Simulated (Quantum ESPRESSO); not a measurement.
# Band structure of TlBiSe₂

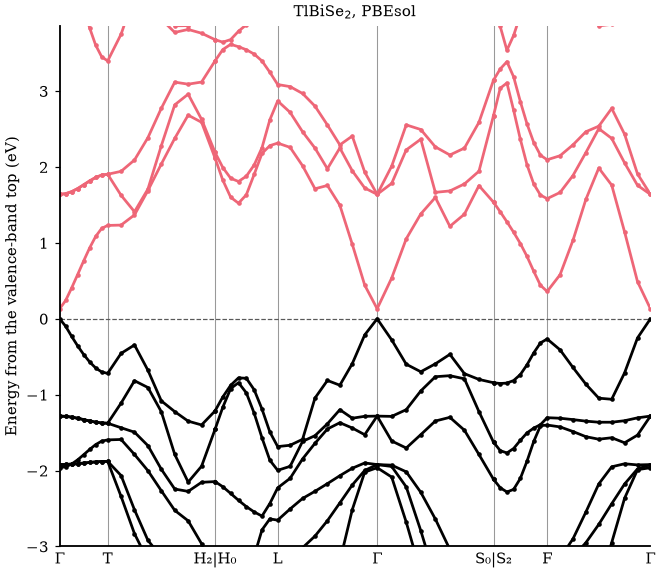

TlBiSe₂ in the trigonal space group R3̄m, with a = 4.282 Å and c = 22.755 Å. These bands were taken from a PBEsol calculation by Quantum ESPRESSO (a plane-wave cutoff of 1415 eV). Dots are the computed points. Zero is the top of the valence band.

Both band edges lie at Γ on this path. The smallest gap on the path, 0.13 eV, is a vertical one to within 0.01 eV. The run leaves out spin–orbit coupling, which for Bi and Tl splits and shifts bands noticeably.

Wall times in the study that this comes from, which may hold more runs than are used here (Quantum ESPRESSO's pw.x, PBEsol, TlBiSe2, 4 atoms, cutoff 104 Ry), all on 8 MPI ranks of Arm Neoverse N1, shared host:

| run | k-mesh | wall time |
| --- | --- | --- |
| SCF | 6×6×6 | 6.1 min |
| bands at fixed density | – | 2.4 min |

Each time is that of one step. Some steps read the files of earlier runs, which need not all be listed here.

[This study's Quantum ESPRESSO runs used version 7.5.]
